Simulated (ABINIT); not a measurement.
# The crystal structure of ScB₂

ScB₂ in the hexagonal space group P6/mmm, with a = 3.114 Å and c = 3.485 Å. This is the relaxed structure, by PBE with D3(BJ) dispersion in ABINIT.

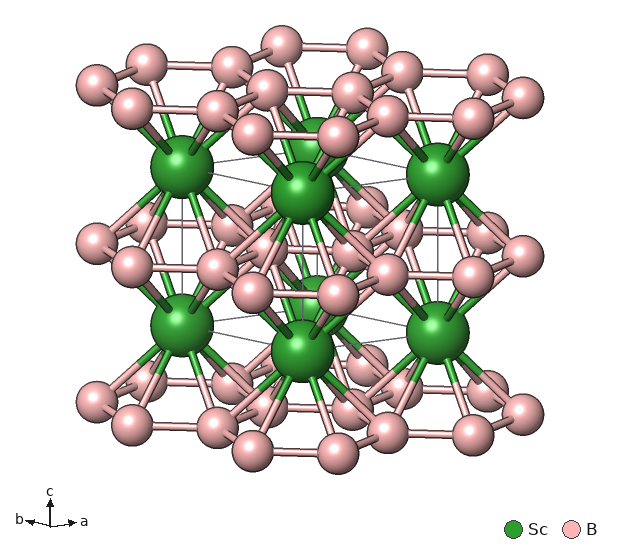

The frame is the conventional cell. Atoms beyond the cell are drawn where they complete the neighbours of those inside.

**How many B atoms surround each Sc, and how far away?** Twelve B, 2.50 Å away.

**And seen from B: to which atoms is it bound?** To three B and six Sc.

Cost of the run (ABINIT, relax cell and atoms, PBE+D3(BJ), ScB2, 3 atoms, k-mesh 9×9×8, cutoff 544.2 eV): 56 s of wall time on 4 MPI ranks of Intel Xeon Platinum 8488C (Sapphire Rapids), shared host.
